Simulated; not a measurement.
**CH₃BOTe (charge +4): single-point calculation**

The run: single-point calculation of CH₃BOTe, charge +4. Method and program: RKS SPW92/STO-3G.

Some settings of this run were made unusual or wrong on purpose. The geometry comes from this level: PBE0-D4/def2-TZVP. Figures and captions count atoms from 1; the log counts them from 0 in places.

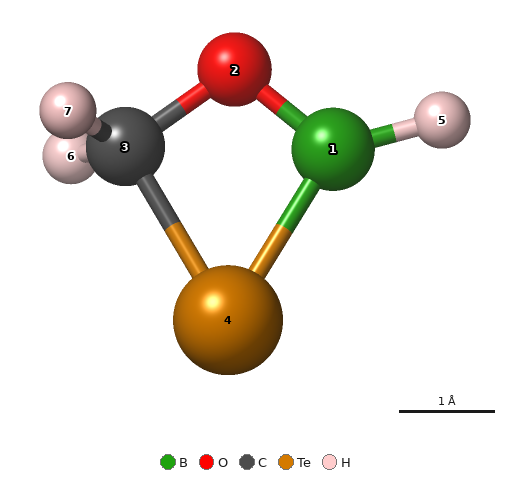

Fig. 1: The input geometry (ball-and-stick view, seen at a tilt; atoms are numbered from 1 in the order of the input). Bond lengths as drawn: B–H 1.19 Å, B–O 1.36 Å, B–Te 2.16 Å, C–H 1.09 Å, C–O 1.42 Å and C–Te 2.19 Å.

### Input file
```yaml
crystal:
  periodic: [false, false, false]
  atoms:
    - {symbol: B, position_ang: [-0.868629, 0.633898, -0.619191]}
    - {symbol: O, position_ang: [0.218620, 0.887481, 0.154028]}
    - {symbol: C, position_ang: [0.709684, -0.403251, 0.484199]}
    - {symbol: Te, position_ang: [-0.813037, -1.528686, -0.607602]}
    - {symbol: H, position_ang: [-1.564759, 1.469027, -1.100533]}
    - {symbol: H, position_ang: [0.668397, -0.572973, 1.558350]}
    - {symbol: H, position_ang: [1.710924, -0.553295, 0.085050]}
basis:
  gaussian: {orbitals: STO-3G}
total_charge: 4
hamiltonian: {xc: {name: SPW92}}
output: {forces: true}
```

Run on 2 threads of Arm Neoverse V2, 23 GiB of memory available, shared host.

Launched with:
```bash
dft run in.yaml --threads 2 --pin off --events-out ev --progress --plain --max-ram 4352MiB
```

### Log
```
Functional definition: SPW92
  name "SPW92"
  cite "Dirac, Proc. Camb. Phil. Soc. 26, 376 (1930) doi:10.1017/S0305004100016108"
  cite "Slater, Phys. Rev. 81, 385 (1951) doi:10.1103/PhysRev.81.385"
  cite "Perdew & Wang, Phys. Rev. B 45, 13244 (1992) doi:10.1103/PhysRevB.45.13244"
  exchange = slater_x
  correlation = pw_c
539 factors; integrals over basis functions are off by at most 3.8e-5 eV
mean field evaluation 1: about -181646.1900 eV, gradient 9.8e1 eV
mean field evaluation 2: about -181406.2842 eV, gradient 1.9e2 eV
mean field evaluation 4: about -181686.0124 eV, gradient 4.9e1 eV
mean field evaluation 8: about -181683.4949 eV, gradient 6.8e1 eV
mean field evaluation 16: about -181702.2933 eV, gradient 6.4e-1 eV
mean field evaluation 32: about -181702.2156 eV, gradient 4.2e0 eV
mean field evaluation 64: about -181700.2554 eV, gradient 6.0e0 eV
mean field -181702.30138744 eV, -6677.4364137449 hartree, gradient 2.1e-5 eV, S^2 0.000000; 6 other end points of the search recorded, 0 dependent functions left out
the calculation of the forces begins
reference -181702.30140764 eV, -6677.4364144874 hartree; 35, 35 occupied and 10, 10 virtual orbitals, 539 factors
Total energy: -181702.30140764 eV, -6677.4364144874 hartree
Atom 0 at    -0.868629     0.633898    -0.619191 Å, force     2.553771     7.070387     1.900662 eV/Å
Atom 1 at     0.218620     0.887481     0.154028 Å, force    -4.179918     0.508334    -2.946499 eV/Å
Atom 2 at     0.709684    -0.403251     0.484199 Å, force     0.885283    -2.604530     0.587040 eV/Å
Atom 3 at    -0.813037    -1.528686    -0.607602 Å, force    -0.506675    -5.914921    -0.433894 eV/Å
Atom 4 at    -1.564759     1.469027    -1.100533 Å, force    -3.575310     2.791623    -2.495668 eV/Å
Atom 5 at     0.668397    -0.572973     1.558350 Å, force     0.759934    -0.955222     4.029286 eV/Å
Atom 6 at     1.710924    -0.553295     0.085050 Å, force     4.062916    -0.895670    -0.640928 eV/Å
Dipole moment:     0.308301     1.145498     0.232573 e Å
```

### Outcome

- outcome: converged
- total energy: −181702.3014 eV
- SCF solution under orbital rotations: stable
- largest force (length of the vector): 7.754 eV/Å
- wall time: 1.6 s (CPU time 3 s)
- peak memory: 0.36 GiB

### Diagnosis

The input was spoiled on purpose: charge. The program still converged, but the numbers can't be taken as results for the intended system.
